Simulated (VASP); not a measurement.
# A VASP study of BaY (PW91): structure first, properties next, part 5 of 7

Wanted: the relaxed cell of BaY and its properties. The cell is invented: other elements were put on sites of a known structure type. It may not be a known or stable phase.

VASP 6.6.1, plane waves and PAW; the level of theory is named at each step.

Still holding for the runs below: The k-mesh is coarse for a metal.

So far. Step 7 (Density of states (PW91)): The finer mesh and the other smearing move the Fermi level by +0.01 eV from the 5×5×5 run, a small shift, which tests the Fermi level alone. Of the states within 0.3 eV of the Fermi level, the largest shares in the PAW spheres are Y d 29 %, Ba d 11 % and Y p 7 %. The rest lies in smaller channels or between the spheres. Step 8 (Band structure (PW91 + SOC)): There is no gap at this level.

**9. Zone-centre phonons (PW91)**

This step: PW91; plane waves and PAW (Ba_sv, Y_sv); invented cell (VASP 6.6.1).

Zone-centre modes test whether the atoms sit at a minimum within this cell. IBRION = 8 takes the force constants from linear response, which needs tightly converged orbitals.

INCAR reads:

```
SYSTEM = BaY
PREC = Accurate
ENCUT = 400
EDIFF = 1E-08
NELM = 100
ISMEAR = 1
SIGMA = 0.2
LREAL = .FALSE.
ALGO = Normal
GGA = 91
NBANDS = 27
LORBIT = 11
LWAVE = .FALSE.
LCHARG = .FALSE.
KPAR = 2
IBRION = 8
ISIF = 2
```

POSCAR reads:

```
BaY
1.0
    5.4572138773      0.0000000000      0.0000000000
    0.0000000000      5.4572138773      0.0000000000
    0.0000000000      0.0000000000      5.7319970692
Ba Y
2 2
Direct
    0.5000000000      0.0000000000      0.4995906171
    0.0000000000      0.5000000000      0.5004093829
    0.0000000000      0.0000000000      0.0000000000
    0.5000000000      0.5000000000      0.0000000000
```

KPOINTS reads:

```
Automatic mesh
0
Gamma
7 7 7
0 0 0
```

Potentials, in the order of the species: Ba_sv and Y_sv (PBE family, release 64).

On the command line:

```bash
> mpirun -np 2 vasp_std
```

What it wrote:

```text
[... set-up lines as in an earlier step ...]
 entering main loop
       N       E                     dE             d eps       ncg     rms          rms(c)
DAV:   1     0.246388159695E+03    0.24639E+03   -0.17085E+04  2184   0.114E+03
DAV:   2     0.414449127145E+00   -0.24597E+03   -0.24243E+03  3078   0.273E+02
DAV:   3    -0.164080746041E+02   -0.16823E+02   -0.16367E+02  3220   0.563E+01
DAV:   4    -0.173364732300E+02   -0.92840E+00   -0.92282E+00  3384   0.108E+01
DAV:   5    -0.173543247188E+02   -0.17851E-01   -0.17772E-01  2945   0.146E+00    0.208E+01
DAV:   6    -0.154379270758E+02    0.19164E+01   -0.84764E+00  2674   0.659E+00    0.154E+01
DAV:   7    -0.154293303491E+02    0.85967E-02   -0.11935E+00  3074   0.314E+00    0.766E+00
DAV:   8    -0.154439219579E+02   -0.14592E-01   -0.15534E-01  2908   0.169E+00    0.105E+00
DAV:   9    -0.154432664966E+02    0.65546E-03   -0.24077E-02  2914   0.485E-01    0.345E-01
DAV:  10    -0.154423597977E+02    0.90670E-03   -0.42495E-03  2705   0.262E-01    0.154E-01
DAV:  11    -0.154423709125E+02   -0.11115E-04   -0.71305E-04  2746   0.132E-01    0.643E-02
DAV:  12    -0.154423706391E+02    0.27347E-06   -0.74477E-05  3214   0.315E-02    0.226E-02
DAV:  13    -0.154423707625E+02   -0.12348E-06   -0.93978E-06  2821   0.131E-02    0.104E-02
DAV:  14    -0.154423700904E+02    0.67214E-06   -0.14659E-06  2648   0.705E-03    0.918E-04
DAV:  15    -0.154423698772E+02    0.21317E-06   -0.25440E-07  3268   0.182E-03    0.150E-03
DAV:  16    -0.154423699786E+02   -0.10140E-06   -0.42001E-08  2301   0.991E-04    0.347E-04
DAV:  17    -0.154423699976E+02   -0.18973E-07   -0.29091E-09  1557   0.329E-04    0.125E-04
DAV:  18    -0.154423699984E+02   -0.80945E-09   -0.89322E-10  1497   0.139E-04
   1 F= -.15442370E+02 E0= -.15442224E+02  d E =-.438197E-03
 Linear response reoptimize wavefunctions to high precision
DAV:   1    -0.154423699995E+02   -0.10964E-08   -0.46046E-10  1517   0.878E-05
DAV:   2    -0.154423699995E+02    0.13642E-11   -0.21703E-10  1409   0.531E-05
 Linear response DOF=           4
 Linear response progress:
  Degree of freedom:   1/  4
       N       E                     dE             d eps       ncg     rms          rms(c)
RMM:   1    -0.203753621588E+00   -0.20375E+00    0.33104E-01  8849   0.208E+00
RMM:   2    -0.211930788584E+00   -0.81772E-02   -0.40449E-02 10980   0.487E-01    0.111E-01
RMM:   3    -0.212369724987E+00   -0.43894E-03   -0.48135E-03 11684   0.169E-01    0.510E-02
RMM:   4    -0.212499647123E+00   -0.12992E-03   -0.71040E-04 12044   0.619E-02    0.246E-02
RMM:   5    -0.212642792794E+00   -0.14315E-03   -0.15443E-04 11878   0.291E-02    0.950E-03
RMM:   6    -0.212724455507E+00   -0.81663E-04   -0.52720E-05 12391   0.135E-02    0.210E-03
RMM:   7    -0.212755080157E+00   -0.30625E-04   -0.13711E-05 12475   0.651E-03    0.142E-03
RMM:   8    -0.212765052458E+00   -0.99723E-05   -0.44434E-06 12751   0.345E-03    0.342E-04
RMM:   9    -0.212767947245E+00   -0.28948E-05   -0.13832E-06 12906   0.183E-03    0.135E-04
RMM:  10    -0.212767594399E+00    0.35285E-06   -0.63554E-07 13281   0.999E-04    0.103E-04
RMM:  11    -0.212768281966E+00   -0.68757E-06   -0.84817E-08 12965   0.589E-04    0.632E-05
RMM:  12    -0.212768839205E+00   -0.55724E-06   -0.16991E-07 12808   0.396E-04    0.223E-05
RMM:  13    -0.212768727519E+00    0.11169E-06    0.30361E-08 13213   0.252E-04    0.285E-05
RMM:  14    -0.212768782328E+00   -0.54809E-07   -0.11981E-08 13206   0.181E-04    0.311E-05
RMM:  15    -0.212768621003E+00    0.16133E-06    0.27841E-09 12347   0.143E-04    0.596E-05
RMM:  16    -0.212768858384E+00   -0.23738E-06   -0.33809E-08 11820   0.128E-04    0.207E-05
RMM:  17    -0.212768893478E+00   -0.35094E-07    0.17890E-08 12793   0.102E-04    0.189E-05
RMM:  18    -0.212768890507E+00    0.29717E-08    0.51640E-09 11961   0.896E-05    0.210E-05
 first order change of Fermi-energy   0.69563E-04
 force on displaced ion       1 direction 1 :  -2.468   0.000   0.000
 Linear response progress:
  Degree of freedom:   2/  4
       N       E                     dE             d eps       ncg     rms          rms(c)
RMM:   1    -0.204781157699E+00   -0.20478E+00    0.33518E-01  3401   0.207E+00
RMM:   2    -0.213025176533E+00   -0.82440E-02   -0.40717E-02  4183   0.455E-01    0.115E-01
RMM:   3    -0.213285696692E+00   -0.26052E-03   -0.45826E-03  4187   0.163E-01    0.522E-02
RMM:   4    -0.213326065811E+00   -0.40369E-04   -0.73170E-04  4573   0.657E-02    0.215E-02
RMM:   5    -0.213418690358E+00   -0.92625E-04   -0.16829E-04  4615   0.290E-02    0.107E-02
RMM:   6    -0.213482646258E+00   -0.63956E-04   -0.53839E-05  4679   0.130E-02    0.282E-03
RMM:   7    -0.213520003519E+00   -0.37357E-04   -0.12813E-05  4705   0.636E-03    0.201E-03
RMM:   8    -0.213536208940E+00   -0.16205E-04   -0.66003E-06  4658   0.369E-03    0.286E-04
RMM:   9    -0.213536253267E+00   -0.44326E-07   -0.16577E-06  4944   0.177E-03    0.244E-04
RMM:  10    -0.213536338129E+00   -0.84863E-07   -0.12617E-06  5109   0.945E-04    0.111E-04
RMM:  11    -0.213537069006E+00   -0.73088E-06   -0.43007E-07  5111   0.536E-04    0.102E-04
RMM:  12    -0.213538139433E+00   -0.10704E-05   -0.45655E-07  4812   0.384E-04    0.421E-05
RMM:  13    -0.213538034429E+00    0.10500E-06   -0.14974E-07  4953   0.240E-04    0.111E-05
RMM:  14    -0.213538144936E+00   -0.11051E-06   -0.19652E-07  4974   0.174E-04    0.159E-05
RMM:  15    -0.213538102927E+00    0.42008E-07   -0.15038E-07  5034   0.133E-04    0.465E-06
RMM:  16    -0.213538139965E+00   -0.37037E-07   -0.13684E-07  4832   0.111E-04    0.626E-06
RMM:  17    -0.213538191013E+00   -0.51049E-07   -0.75239E-08  4744   0.984E-05    0.326E-06
RMM:  18    -0.213538162505E+00    0.28509E-07   -0.11503E-07  4628   0.904E-05    0.201E-06
RMM:  19    -0.213538166521E+00   -0.40166E-08   -0.74695E-08  4521   0.849E-05    0.980E-07
 first order change of Fermi-energy   0.12878E-02
 force on displaced ion       1 direction 3 :   0.000   0.000  -2.132
 Linear response progress:
  Degree of freedom:   3/  4
       N       E                     dE             d eps       ncg     rms          rms(c)
RMM:   1    -0.287134791927E+00   -0.28713E+00    0.44480E+00  6842   0.828E+00
RMM:   2    -0.280807092302E+00    0.63277E-02   -0.20167E-01  9562   0.150E+00    0.163E-01
RMM:   3    -0.283044025320E+00   -0.22369E-02   -0.15589E-02 10776   0.391E-01    0.897E-02
RMM:   4    -0.283554296145E+00   -0.51027E-03   -0.32825E-03 11619   0.158E-01    0.439E-02
RMM:   5    -0.283688044962E+00   -0.13375E-03   -0.55117E-04 12205   0.714E-02    0.863E-03
RMM:   6    -0.283625098714E+00    0.62946E-04   -0.15069E-04 12979   0.285E-02    0.755E-03
RMM:   7    -0.283574810343E+00    0.50288E-04   -0.70364E-05 12730   0.156E-02    0.257E-03
RMM:   8    -0.283529484414E+00    0.45326E-04   -0.31931E-05 13240   0.920E-03    0.713E-04
RMM:   9    -0.283527329498E+00    0.21549E-05   -0.29067E-05 13808   0.588E-03    0.687E-04
RMM:  10    -0.283524710167E+00    0.26193E-05   -0.40676E-05 13372   0.420E-03    0.537E-04
RMM:  11    -0.283528999636E+00   -0.42895E-05   -0.48968E-05 12204   0.334E-03    0.299E-04
RMM:  12    -0.283531831201E+00   -0.28316E-05   -0.38189E-05 13437   0.258E-03    0.330E-04
RMM:  13    -0.283532137551E+00   -0.30635E-06   -0.34276E-05 13475   0.207E-03    0.565E-04
RMM:  14    -0.283532655065E+00   -0.51751E-06   -0.28027E-05 12000   0.175E-03    0.437E-04
RMM:  15    -0.283532919067E+00   -0.26400E-06   -0.23412E-05 13270   0.145E-03    0.585E-04
RMM:  16    -0.283533148677E+00   -0.22961E-06   -0.19415E-05 13092   0.123E-03    0.693E-04
RMM:  17    -0.283533273578E+00   -0.12490E-06   -0.16283E-05 13369   0.107E-03    0.777E-04
RMM:  18    -0.283533639875E+00   -0.36630E-06   -0.13269E-05 11675   0.949E-04    0.753E-04
RMM:  19    -0.283533788653E+00   -0.14878E-06   -0.11367E-05 12667   0.827E-04    0.778E-04
 first order change of Fermi-energy  -0.69953E-04
 force on displaced ion       3 direction 1 :  -2.090   0.000   0.000
 Linear response progress:
  Degree of freedom:   4/  4
       N       E                     dE             d eps       ncg     rms          rms(c)
RMM:   1    -0.284044590740E+00   -0.28404E+00    0.47058E+00  4270   0.823E+00
RMM:   2    -0.281763856393E+00    0.22807E-02   -0.15353E-01  5907   0.128E+00    0.155E-01
RMM:   3    -0.284037876324E+00   -0.22740E-02   -0.11834E-02  6644   0.316E-01    0.821E-02
RMM:   4    -0.284548757521E+00   -0.51088E-03   -0.24311E-03  7089   0.135E-01    0.378E-02
RMM:   5    -0.284603798351E+00   -0.55041E-04   -0.41853E-04  7498   0.602E-02    0.124E-02
RMM:   6    -0.284511181591E+00    0.92617E-04   -0.13082E-04  7817   0.236E-02    0.544E-03
RMM:   7    -0.284441258247E+00    0.69923E-04   -0.49808E-05  7738   0.124E-02    0.212E-03
RMM:   8    -0.284401646365E+00    0.39612E-04   -0.20723E-05  8007   0.739E-03    0.622E-04
RMM:   9    -0.284401421831E+00    0.22453E-06   -0.24122E-05  8250   0.472E-03    0.522E-04
RMM:  10    -0.284399551752E+00    0.18701E-05   -0.15174E-05  8164   0.343E-03    0.350E-04
RMM:  11    -0.284402223582E+00   -0.26718E-05   -0.19499E-05  8060   0.262E-03    0.339E-04
RMM:  12    -0.284403448552E+00   -0.12250E-05   -0.86957E-06  8104   0.203E-03    0.197E-04
RMM:  13    -0.284404322628E+00   -0.87408E-06   -0.10966E-05  8181   0.165E-03    0.530E-05
RMM:  14    -0.284404616536E+00   -0.29391E-06   -0.78178E-06  7903   0.134E-03    0.189E-04
RMM:  15    -0.284404544055E+00    0.72480E-07   -0.83721E-06  7791   0.114E-03    0.439E-04
RMM:  16    -0.284404885549E+00   -0.34149E-06   -0.63319E-06  7598   0.957E-04    0.362E-04
RMM:  17    -0.284404996884E+00   -0.11133E-06   -0.63140E-06  8101   0.801E-04    0.431E-04
RMM:  18    -0.284405100900E+00   -0.10402E-06   -0.50761E-06  8241   0.685E-04    0.492E-04
RMM:  19    -0.284405371093E+00   -0.27019E-06   -0.45804E-06  7360   0.630E-04    0.404E-04
RMM:  20    -0.284405483857E+00   -0.11276E-06   -0.35079E-06  7804   0.531E-04    0.427E-04
 first order change of Fermi-energy  -0.24596E-03
 force on displaced ion       3 direction 3 :   0.000   0.000  -3.080
 Linear response finished
```

The job ended after 26 min (2 MPI ranks of AMD EPYC 7R43, shared host; peak memory 1.4 GiB; 52 min of CPU time).

Parts of OUTCAR (step 9):

```text
   k-points           NKPTS =     40   k-points in BZ     NKDIM =     40   number of bands    NBANDS=     27

   NELECT =      42.0000    total number of electrons

  Total        0.0199173      0.0199173      0.0152652      0.0000000      0.0000000     -0.0000000
  in kB        0.1869358      0.1869358      0.1432734      0.0000000      0.0000000     -0.0000000
  external PRESSURE =       0.1723817 kB  Pullay stress =       0.0000000 kB

 POSITION                                       TOTAL-FORCE (eV/Angst)
 -----------------------------------------------------------------------------------
      2.72861      0.00000      2.86365         0.000000      0.000000      0.003830
      0.00000      2.72861      2.86835         0.000000      0.000000     -0.003830
      0.00000      0.00000      0.00000         0.000000      0.000000      0.000000
      2.72861      2.72861      0.00000         0.000000     -0.000000      0.000000
 -----------------------------------------------------------------------------------
    total drift:                                0.000000      0.000000      0.000000

 Eigenvectors and eigenvalues of the dynamical matrix
 ----------------------------------------------------

   1 f  =    3.339250 THz    20.981125 2PiTHz  111.385381 cm-1    13.810021 meV
             X         Y         Z           dx          dy          dz
      2.728607  0.000000  2.863652     0.000000    0.000000   -0.443238
      0.000000  2.728607  2.868345    -0.000000   -0.000000   -0.443238
      0.000000  0.000000  0.000000    -0.000000    0.000000    0.550945
      2.728607  2.728607  0.000000     0.000000   -0.000000    0.550945

   2 f  =    3.188151 THz    20.031746 2PiTHz  106.345286 cm-1    13.185129 meV
             X         Y         Z           dx          dy          dz
      2.728607  0.000000  2.863652     0.000000    0.000000   -0.000000
      0.000000  2.728607  2.868345    -0.000000   -0.000000   -0.000000
      0.000000  0.000000  0.000000    -0.000000    0.000000    0.707107
      2.728607  2.728607  0.000000     0.000000   -0.000000   -0.707107

   3 f  =    2.989001 THz    18.780448 2PiTHz   99.702346 cm-1    12.361510 meV
             X         Y         Z           dx          dy          dz
      2.728607  0.000000  2.863652    -0.083391   -0.356193    0.000000
      0.000000  2.728607  2.868345     0.083391    0.356193   -0.000000
      0.000000  0.000000  0.000000     0.137939   -0.589191    0.000000
      2.728607  2.728607  0.000000    -0.137939    0.589191   -0.000000

   4 f  =    2.989001 THz    18.780448 2PiTHz   99.702346 cm-1    12.361510 meV
             X         Y         Z           dx          dy          dz
      2.728607  0.000000  2.863652    -0.356193    0.083391   -0.000000
      0.000000  2.728607  2.868345     0.356193   -0.083391   -0.000000
      0.000000  0.000000  0.000000     0.589191    0.137939    0.000000
      2.728607  2.728607  0.000000    -0.589191   -0.137939   -0.000000

   5 f  =    2.382569 THz    14.970121 2PiTHz   79.473938 cm-1     9.853508 meV
             X         Y         Z           dx          dy          dz
      2.728607  0.000000  2.863652     0.368463   -0.248597   -0.000000
      0.000000  2.728607  2.868345     0.368463   -0.248597    0.000000
      0.000000  0.000000  0.000000    -0.455884    0.307579    0.000000
      2.728607  2.728607  0.000000    -0.455884    0.307579   -0.000000

   6 f  =    2.382569 THz    14.970121 2PiTHz   79.473938 cm-1     9.853508 meV
             X         Y         Z           dx          dy          dz
      2.728607  0.000000  2.863652     0.248597    0.368463   -0.000000
      0.000000  2.728607  2.868345     0.248597    0.368463    0.000000
      0.000000  0.000000  0.000000    -0.307579   -0.455884    0.000000
      2.728607  2.728607  0.000000    -0.307579   -0.455884    0.000000

   7 f  =    2.380545 THz    14.957403 2PiTHz   79.406424 cm-1     9.845137 meV
             X         Y         Z           dx          dy          dz
      2.728607  0.000000  2.863652     0.009925   -0.605041   -0.000000
      0.000000  2.728607  2.868345    -0.009925    0.605041    0.000000
      0.000000  0.000000  0.000000     0.006000    0.365775   -0.000000
      2.728607  2.728607  0.000000    -0.006000   -0.365775    0.000000

   8 f  =    2.380545 THz    14.957403 2PiTHz   79.406424 cm-1     9.845137 meV
             X         Y         Z           dx          dy          dz
      2.728607  0.000000  2.863652    -0.605041   -0.009925   -0.000000
      0.000000  2.728607  2.868345     0.605041    0.009925    0.000000
      0.000000  0.000000  0.000000    -0.365775    0.006000   -0.000000
      2.728607  2.728607  0.000000     0.365775   -0.006000    0.000000

   9 f  =    1.790546 THz    11.250333 2PiTHz   59.726192 cm-1     7.405101 meV
             X         Y         Z           dx          dy          dz
      2.728607  0.000000  2.863652    -0.000000    0.000000   -0.707107
      0.000000  2.728607  2.868345    -0.000000   -0.000000    0.707107
      0.000000  0.000000  0.000000     0.000000   -0.000000   -0.000000
      2.728607  2.728607  0.000000    -0.000000    0.000000   -0.000000

  10 f/i=    0.000220 THz     0.001381 2PiTHz    0.007329 cm-1     0.000909 meV
             X         Y         Z           dx          dy          dz
      2.728607  0.000000  2.863652    -0.000000    0.000000   -0.550945
      0.000000  2.728607  2.868345    -0.000000    0.000000   -0.550945
      0.000000  0.000000  0.000000    -0.000000    0.000000   -0.443238
      2.728607  2.728607  0.000000    -0.000000    0.000000   -0.443238

  11 f/i=    0.005232 THz     0.032871 2PiTHz    0.174508 cm-1     0.021636 meV
             X         Y         Z           dx          dy          dz
      2.728607  0.000000  2.863652     0.075612    0.544718    0.000000
      0.000000  2.728607  2.868345     0.075612    0.544718    0.000000
      0.000000  0.000000  0.000000     0.061113    0.440262    0.000000
      2.728607  2.728607  0.000000     0.061113    0.440262    0.000000

  12 f/i=    0.005232 THz     0.032871 2PiTHz    0.174508 cm-1     0.021636 meV
             X         Y         Z           dx          dy          dz
      2.728607  0.000000  2.863652    -0.544718    0.075612    0.000000
      0.000000  2.728607  2.868345    -0.544718    0.075612    0.000000
      0.000000  0.000000  0.000000    -0.440262    0.061113    0.000000
      2.728607  2.728607  0.000000    -0.440262    0.061113    0.000000

 ELASTIC MODULI CONTR FROM IONIC RELAXATION (kBar)
 Direction    XX          YY          ZZ          XY          YZ          ZX
 --------------------------------------------------------------------------------
 XX          -0.0041      0.0037     -0.0006      0.0000      0.0000      0.0000
 YY           0.0037     -0.0041     -0.0006      0.0000     -0.0000      0.0000
 ZZ          -0.0006     -0.0006     -0.0015      0.0000     -0.0000      0.0000
 XY           0.0000      0.0000      0.0000      0.0000      0.0000      0.0000
 YZ           0.0000     -0.0000     -0.0000      0.0000     -0.0313     -0.0000
 ZX           0.0000      0.0000      0.0000      0.0000     -0.0000     -0.0321
 --------------------------------------------------------------------------------

[... 8 parts as in an earlier step ...]

[... 2 further parts left out ...]
```

Energies printed during the response cycles are not total energies of the cell.

This step gave:

| Item | Value |
| --- | --- |
| bands | 27 |
| irreducible k-points | 40 |
| pressure of the cell | 0.01724 GPa |
| largest force of the cell | 0.003830 eV/Å |
| Fermi energy | 2.505 eV |

Modes at Γ, with each element's share of the kinetic energy:

```csv
mode,frequency (cm⁻¹),Ba %,Y %
1,-0.2,60,40
2,-0.2,60,40
3,0.0,61,39
4,59.7,100,0
5,79.4,73,27
6,79.4,73,27
7,79.5,40,60
8,79.5,40,60
9,99.7,27,73
10,99.7,27,73
11,106.3,0,100
12,111.4,39,61
```

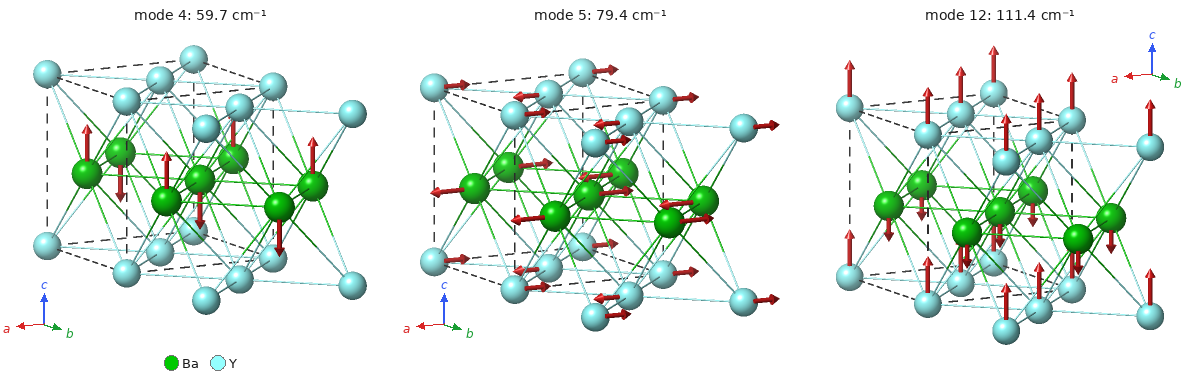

Displacement patterns of modes 4, 5 and 12 at Γ; arrows are exaggerated. 1×2×1 cells are drawn. Some periodic images of atoms are drawn too.

The three acoustic modes lie within 0.2 cm⁻¹ of zero, and all others are real.

(Continued in part 6 of 7.)

[Lines on the potential files, build, host, timing and source positions are cut from VASP's logs without a mark.]

[Logs are printed without paths, hosts, clocks, repeated set-up lines and the standing remarks that a program may print on its own settings, such as how far it seeks lower states.]

[Hosts, paths, dates, database ids (printed as entryN), source tags and the programs' standing remarks are cut or masked in the printed files.]

[A measured line is paired with the nearest computed mode of its activity, which favours agreement.]

[In band tables of VASP the shares of atoms and orbitals are scaled to a sum of 1 inside the atoms' spheres.]
